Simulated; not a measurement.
# Formation energy of Cu_Mg in MgO

Cu on a Mg site (Cu_Mg) in MgO (Fm3̄m), in a supercell of 54 atoms. The energies are r²SCAN results of an electronic-structure code. Formation energies are given with chemical potentials of the pure elements. For Mg that is the Mg-rich limit. Other conditions shift all charge states alike, by an amount that depends on the compounds of Cu too. Each straight piece belongs to one charge state, whose charge is the slope; dots mark the transition levels.

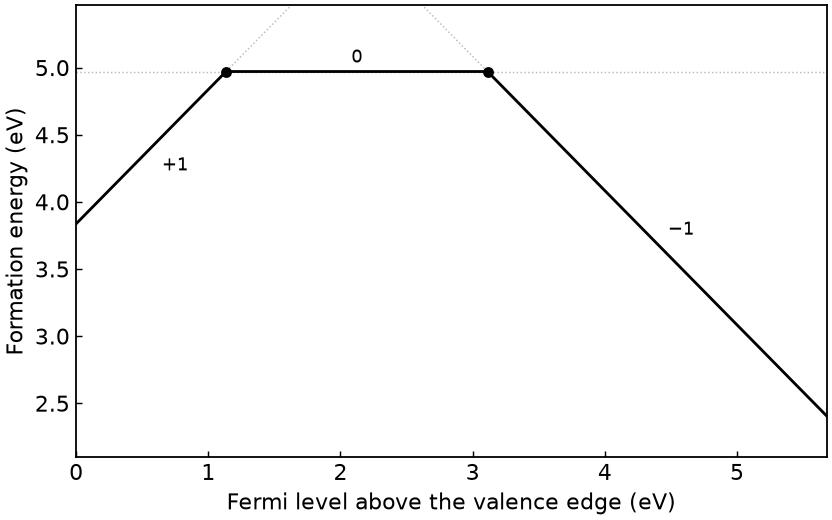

**Which charge state is the lowest with the Fermi level 2.3 eV above the valence edge, and what does the defect cost there?** 0, at 4.97 eV.

**Where is the level ε(+1/0)?** 1.13 eV above the valence edge, which is 4.54 eV below the conduction edge.

**Does it act as a donor or an acceptor when the Fermi level is in the middle of the gap?** Neither: it is neutral there.

Charge states from +1 to −1 were run. The corrections for finite cell size reach 0.38 eV. The gap is 5.68 eV in r²SCAN, as a rule still less than the measured one. The chemical potential of Cu is that of the pure element; where a compound with the host's elements holds it more firmly, the true limit is lower, which raises all these energies alike and leaves the levels alone.

Unless a measurement is named, the values are calculated.

Measured cost of this study's runs, whether or not they are used above, all on 4 threads of Arm Neoverse V2, shared host:

| run | level | formula | atoms | charge | k-mesh | cutoff | runs | wall time |
| --- | --- | --- | --- | --- | --- | --- | --- | --- |
| relaxation of atoms | r2SCAN | Mg26CuO27 | 54 | -1 | 1×1×1 | 500 eV | 1 | 75 s |
| relaxation of atoms | r2SCAN, spin-polarised | Mg26CuO27 | 54 | 0 | 1×1×1 | 500 eV | 1 | 2.2 min |
| relaxation of atoms | r2SCAN | Mg26CuO27 | 54 | +1 | 1×1×1 | 500 eV | 1 | 4.3 min |
| relaxation of atoms | r2SCAN, spin-polarised | Mg26CuO27 | 54 | +1 | 1×1×1 | 500 eV | 1 | 1.7 min |
| SCF and bands | r2SCAN | MgO | 2 | 0 | 3×3×3 | 500 eV | 1 | 0.74 s |
| SCF, from a saved state | r2SCAN | Mg26CuO27 | 54 | -1 | 2×2×2 | 500 eV | 1 | 50 s |
| SCF, from a saved state | r2SCAN, spin-polarised | Mg26CuO27 | 54 | 0 | 2×2×2 | 500 eV | 3 | 2.2 to 10 min each |
| SCF and fields at the nuclei, from a saved state | r2SCAN, spin-polarised | Mg26CuO27 | 54 | 0 | 2×2×2 | 500 eV | 1 | 1.8 min |
| SCF, from a saved state | r2SCAN | Mg26CuO27 | 54 | +1 | 2×2×2 | 500 eV | 1 | 57 s |
| SCF and fields at the nuclei, from a saved state | r2SCAN, spin-polarised | Mg26CuO27 | 54 | +1 | 2×2×2 | 500 eV | 1 | 2.4 min |
| SCF and bands | r2SCAN | MgO | 2 | 0 | 6×6×6 | 500 eV | 1 | 0.85 s |
| place-levels (post-processing) | r2SCAN | Mg26CuO27 | 54 | 0 | – | – | 1 | 0.37 s |

Each time is that of one step. Some steps read the files of earlier runs, which need not all be listed here.
